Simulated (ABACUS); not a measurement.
C: single-point calculation at one volume of an equation of state (part 1 of 2)

C (Fd-3m, 2 atoms in the cell), computed with Kohn-Sham DFT of a periodic cell, PBE, SG15 ONCV 1.2 PBE, no spin polarisation (ABACUS 3.10.1).

The structure derives from an entry of the Crystallography Open Database. It belongs to a series of runs on one base structure; here: volume scaled by 1.06.

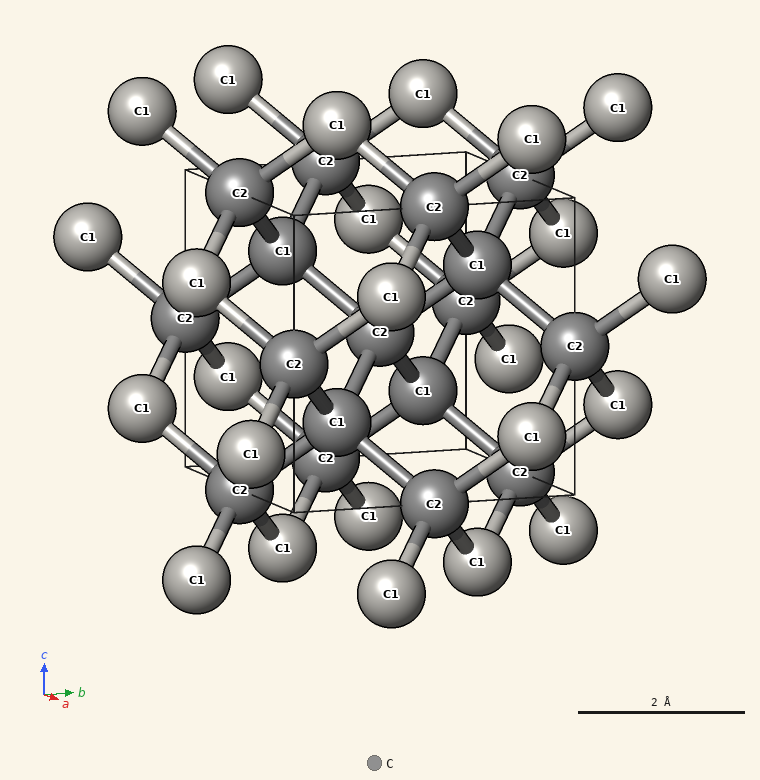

Fig. 1: The structure as given in the input (ball-and-stick view of the cell 4 times as large as that of the calculation, set on its symmetry axes, seen slightly off an axis; neighbours outside the cell are drawn fainter; atoms are numbered from 1 in the order of the input).

The input:
```python
"""ABACUS run from a structure file: ASE reads it, the script writes STRU, KPT and INPUT."""
import re
import subprocess
from ase.io import read
from ase.units import Bohr

atoms = read("C.cif")
atoms = atoms[(-atoms.numbers).argsort(kind="stable")]  # ABACUS lists atoms element by element
pseudo = {'C': 'C_ONCV_PBE-1.2.upf'}
orbital = {'C': 'C_confined-atom_6au_3s3p2d1f.orb'}
magmoms = None
kmesh = [12, 12, 12]
params = {
    'suffix': 'C',
    'calculation': 'scf',
    'basis_type': 'lcao',
    'pseudo_dir': './',
    'orbital_dir': './',
    'symmetry': 1,
    'dft_functional': 'pbe',
    'ecutwfc': 100,
    'pseudo_rcut': 10,
    'nspin': 1,
    'nbands': 8,
    'ks_solver': 'genelpa',
    'smearing_method': 'fd',
    'smearing_sigma': 0.00367493,
    'scf_thr': 1e-07,
    'scf_nmax': 100,
    'mixing_type': 'broyden',
    'mixing_beta': 0.7,
    'cal_force': 1,
    'cal_stress': 1,
    'out_mul': 1,
}

symbols = atoms.get_chemical_symbols()
elements = list(dict.fromkeys(symbols))
lines = ["ATOMIC_SPECIES"] + [f"{e} {atoms.get_masses()[symbols.index(e)]:.4f} {pseudo[e]}" for e in elements]
if orbital:
    lines += ["", "NUMERICAL_ORBITAL"] + [orbital[e] for e in elements]
lines += ["", "LATTICE_CONSTANT", f"{1 / Bohr:.10f}", "", "LATTICE_VECTORS"]
lines += [" ".join(f"{x:.10f}" for x in v) for v in atoms.cell]
lines += ["", "ATOMIC_POSITIONS", "Direct"]
for e in elements:
    lines += ["", e, "0.0", str(symbols.count(e))]
    for i, p in enumerate(atoms.get_scaled_positions(wrap=False)):
        if symbols[i] == e:
            mag = "" if magmoms is None else " mag " + " ".join(str(x) for x in (magmoms[i] if isinstance(magmoms[i], list) else [magmoms[i]]))
            lines.append(" ".join(f"{x:.10f}" for x in p) + " 1 1 1" + mag)
open("STRU", "w").write("\n".join(lines) + "\n")
open("KPT", "w").write("K_POINTS\n0\nGamma\n%d %d %d 0 0 0\n" % tuple(kmesh))
open("INPUT", "w").write("INPUT_PARAMETERS\n" + "".join(f"{k:<20s}{v}\n" for k, v in params.items()))

done = subprocess.run(['mpirun', '-np', '4', 'abacus'])
if done.returncode:
    raise SystemExit(done.returncode)
log = open("OUT.C/running_scf.log").read()
print("final energy (eV):", re.findall(r"FINAL_ETOT_IS (\S+)", log))
```

File C.cif:
```
data_C
_cell_length_a 2.57153087
_cell_length_b 2.57153087
_cell_length_c 2.57153087
_cell_angle_alpha 60.00000000
_cell_angle_beta 60.00000000
_cell_angle_gamma 60.00000000
_space_group_name_H-M_alt 'P1'
_space_group_name_Hall 'P 1'
_space_group_IT_number 1
loop_
_space_group_symop_operation_xyz
'x,y,z'
loop_
_atom_site_label
_atom_site_type_symbol
_atom_site_symmetry_multiplicity
_atom_site_Wyckoff_symbol
_atom_site_fract_x
_atom_site_fract_y
_atom_site_fract_z
_atom_site_occupancy
C1 C 1 a 0.7500000000 0.7500000000 0.7500000000 1
C2 C 1 a 0.5000000000 0.5000000000 0.5000000000 1
```

File INPUT:
```
INPUT_PARAMETERS
suffix              C
calculation         scf
basis_type          lcao
pseudo_dir          ./
orbital_dir         ./
symmetry            1
dft_functional      pbe
ecutwfc             100
pseudo_rcut         10
nspin               1
nbands              8
ks_solver           genelpa
smearing_method     fd
smearing_sigma      0.00367493
scf_thr             1e-07
scf_nmax            100
mixing_type         broyden
mixing_beta         0.7
cal_force           1
cal_stress          1
out_mul             1
```

File STRU:
```
ATOMIC_SPECIES
C 12.0110 C_ONCV_PBE-1.2.upf

NUMERICAL_ORBITAL
C_confined-atom_6au_3s3p2d1f.orb

LATTICE_CONSTANT
1.8897261258

LATTICE_VECTORS
2.5715308700 0.0000000000 0.0000000000
1.2857654350 2.2270110600 0.0000000000
1.2857654350 0.7423370200 2.0996461631

ATOMIC_POSITIONS
Direct

C
0.0
2
0.7500000000 0.7500000000 0.7500000000 1 1 1
0.5000000000 0.5000000000 0.5000000000 1 1 1
```

File KPT:
```
K_POINTS
0
Gamma
12 12 12 0 0 0
```

Hardware: 4 threads of AMD EPYC (Zen 5), 16 GiB of memory available, shared host.

Launch command:
```bash
OMP_NUM_THREADS=1 python run_abacus.py > log
```

What the program printed:
```
ABACUS v3.10.1

               Atomic-orbital Based Ab-initio Computation at UStc

 ------------------------------------------------------------------------------------

 READING GENERAL INFORMATION
                           global_out_dir = OUT.C/
                           global_in_card = INPUT
                               pseudo_dir = ./
                              orbital_dir = ./
                                    DSIZE = 4
                                    GSIZE = 1

 READING UNITCELL INFORMATION
                                    ntype = 1
                  lattice constant (Bohr) = 1.88973
              lattice constant (Angstrom) = 1

 READING ATOM TYPE 1
                               atom label = C
                      L=0, number of zeta = 3
                      L=1, number of zeta = 3
                      L=2, number of zeta = 2
                      L=3, number of zeta = 1
             number of atom for this type = 2

                        TOTAL ATOM NUMBER = 2
DIRECT COORDINATES
    atom                   x                   y                   z     mag                  vx                  vy                  vz
taud_C1            0.7500000000        0.7500000000        0.7500000000  0.0000        0.0000000000        0.0000000000        0.0000000000
taud_C2            0.5000000000        0.5000000000        0.5000000000  0.0000        0.0000000000        0.0000000000        0.0000000000

                          Volume (Bohr^3) = 81.1441
                             Volume (A^3) = 12.0243

 Lattice vectors: (Cartesian coordinate: in unit of a_0)
             +2.57153                  +0                  +0
             +1.28577            +2.22701                  +0
             +1.28577           +0.742337            +2.09965
 Reciprocal vectors: (Cartesian coordinate: in unit of 2 pi/a_0)
            +0.388873           -0.224516           -0.158757
                   -0           +0.449032           -0.158757
                   +0                  -0           +0.476271
 The esolver type has been set to : ksdft_lcao

                PAO radial cut off (Bohr) = 10

 Read in pseudopotential file is C_ONCV_PBE-1.2.upf
                     pseudopotential type = NC
          exchange-correlation functional = PBE
                 nonlocal core correction = 0
                        valence electrons = 4
                                     lmax = 1
                           number of zeta = 0
                     number of projectors = 4
                           L of projector = 0
                           L of projector = 0
                           L of projector = 1
                           L of projector = 1
     initial pseudo atomic orbital number = 0

 SETUP THE ELECTRONS NUMBER
             electron number of element C = 4
       total electron number of element C = 8
            AUTOSET number of electrons:  = 8
                           occupied bands = 4
                                   NLOCAL = 58
                                   NBANDS = 8
                                   NBANDS = 8
                                   NLOCAL = 58

 SETUP THE PLANE WAVE BASIS
 energy cutoff for charge/potential (unit:Ry) = 400
            fft grid for charge/potential = [ 32, 32, 32 ]
                        fft grid division = [ 4, 4, 4 ]
        big fft grid for charge/potential = [ 8, 8, 8 ]
                                     nbxx = 128
                                     nrxx = 8192

 SETUP PLANE WAVES FOR CHARGE/POTENTIAL
                    number of plane waves = 10969
                         number of sticks = 649

 PARALLEL PW FOR CHARGE/POTENTIAL
     PROC   COLUMNS(POT)             PW
        1            163           2745
        2            162           2741
        3            162           2742
        4            162           2741
 --------------- sum -------------------
        4            649          10969
                            number of |g| = 158
                                  max |g| = 35.9154
                                  min |g| = 0.226834

----------- Double Check Mixing Parameters Begin ------------
mixing_type: broyden
mixing_beta: 0.7
mixing_gg0: 1
mixing_gg0_min: 0.1
mixing_ndim: 8
----------- Double Check Mixing Parameters End ------------

 LATTICE VECTORS: (CARTESIAN COORDINATE: IN UNIT OF A0)
             +2.57153                  +0                  +0
             +1.28577            +2.22701                  +0
             +1.28577           +0.742337            +2.09965
                       right hand lattice = 1
                                   NORM_A = 2.57153
                                   NORM_B = 2.57153
                                   NORM_C = 2.57153
                           ALPHA (DEGREE) = 60
                           BETA  (DEGREE) = 60
                           GAMMA (DEGREE) = 60

 The lattice vectors have been changed (STRU_SIMPLE.cif)

(for optimal symmetric configuration:)
                             BRAVAIS TYPE = 3
                     BRAVAIS LATTICE NAME = 03. Cubic F (face-centered)
                                    ibrav = 3
                                    IBRAV = 3
                                  BRAVAIS = FACE CENTERED CUBIC
                       LATTICE CONSTANT A = 3.63669
Original cell was already a primitive cell.
                        ROTATION MATRICES = 48
              PURE POINT GROUP OPERATIONS = 24
                   SPACE GROUP OPERATIONS = 48
                                       C2 = 3
                                       C3 = 8
                                       C4 = 0
                                       C6 = 0
                                       S1 = 6
                                       S3 = 0
                                       S4 = 6
                                       S6 = 0
                              POINT GROUP = T_d
               POINT GROUP IN SPACE GROUP = O_h

 SETUP K-POINTS
                                    nspin = 1
                   Input type of k points = Monkhorst-Pack(Gamma)
                                   nkstot = 1728
                       right hand lattice = 1
(for reciprocal lattice: )
                             BRAVAIS TYPE = 2
                     BRAVAIS LATTICE NAME = 02. Cubic I (body-centered)
                                    ibrav = 2
                       right hand lattice = 1
(for k-lattice: )
                             BRAVAIS TYPE = 2
                     BRAVAIS LATTICE NAME = 02. Cubic I (body-centered)
                                    ibrav = 2
                       right hand lattice = 1
                        ROTATION MATRICES = 48
                               nkstot_ibz = 72
K-POINTS REDUCTION ACCORDING TO SYMMETRY
     IBZ    DIRECT_X    DIRECT_Y    DIRECT_Z  WEIGHT  ibz2bz
       1  0.00000000  0.00000000  0.00000000  0.0006       0
       2  0.08333333  0.08333333  0.08333333  0.0046       1
       3  0.16666667  0.16666667  0.16666667  0.0046       2
       4  0.25000000  0.25000000  0.25000000  0.0046       3
       5  0.33333333  0.33333333  0.33333333  0.0046       4
       6  0.41666667  0.41666667  0.41666667  0.0046       5
       7  0.50000000  0.50000000  0.50000000  0.0023       6
       8  0.08333333  0.08333333  0.00000000  0.0035      13
       9  0.16666667  0.16666667  0.08333333  0.0139      14
      10  0.25000000  0.25000000  0.16666667  0.0139      15
      11  0.33333333  0.33333333  0.25000000  0.0139      16
      12  0.41666667  0.41666667  0.33333333  0.0139      17
      13  0.50000000  0.50000000  0.41666667  0.0139      18
      14  0.50000000  0.41666667  0.41666667  0.0139      19
      15  0.41666667  0.33333333  0.33333333  0.0139      20
      16  0.33333333  0.25000000  0.25000000  0.0139      21
      17  0.25000000  0.16666667  0.16666667  0.0139      22
      18  0.16666667  0.08333333  0.08333333  0.0069      23
      19  0.16666667  0.16666667  0.00000000  0.0035      26
      20  0.25000000  0.25000000  0.08333333  0.0139      27
      21  0.33333333  0.33333333  0.16666667  0.0139      28
      22  0.41666667  0.41666667  0.25000000  0.0139      29
      23  0.50000000  0.50000000  0.33333333  0.0139      30
      24 -0.41666667  0.41666667  0.41666667  0.0139      31
      25  0.50000000  0.33333333  0.33333333  0.0139      32
      26  0.41666667  0.25000000  0.25000000  0.0139      33
      27  0.33333333  0.16666667  0.16666667  0.0069      34
      28  0.25000000  0.25000000  0.00000000  0.0035      39
      29  0.33333333  0.33333333  0.08333333  0.0139      40
      30  0.41666667  0.41666667  0.16666667  0.0139      41
[... 42 further k points ...]

                               nkstot now = 72
[... K-POINTS DIRECT COORDINATES: 72 rows ...]

           k-point number in this process = 72
       minimum distributed K point number = 72
[... stars of the k points ...]

[... K-POINTS CARTESIAN COORDINATES: 72 rows ...]

[... K-POINTS DIRECT COORDINATES: 72 rows ...]

 SETUP PLANE WAVES FOR WAVE FUNCTIONS
     energy cutoff for wavefunc (unit:Ry) = 100
              fft grid for wave functions = [ 32, 32, 32 ]
                    number of plane waves = 1989
                         number of sticks = 211

 PARALLEL PW FOR WAVE FUNCTIONS
     PROC   COLUMNS(POT)             PW
        1             54            497
        2             53            498
        3             52            497
        4             52            497
 --------------- sum -------------------
        4            211           1989
```
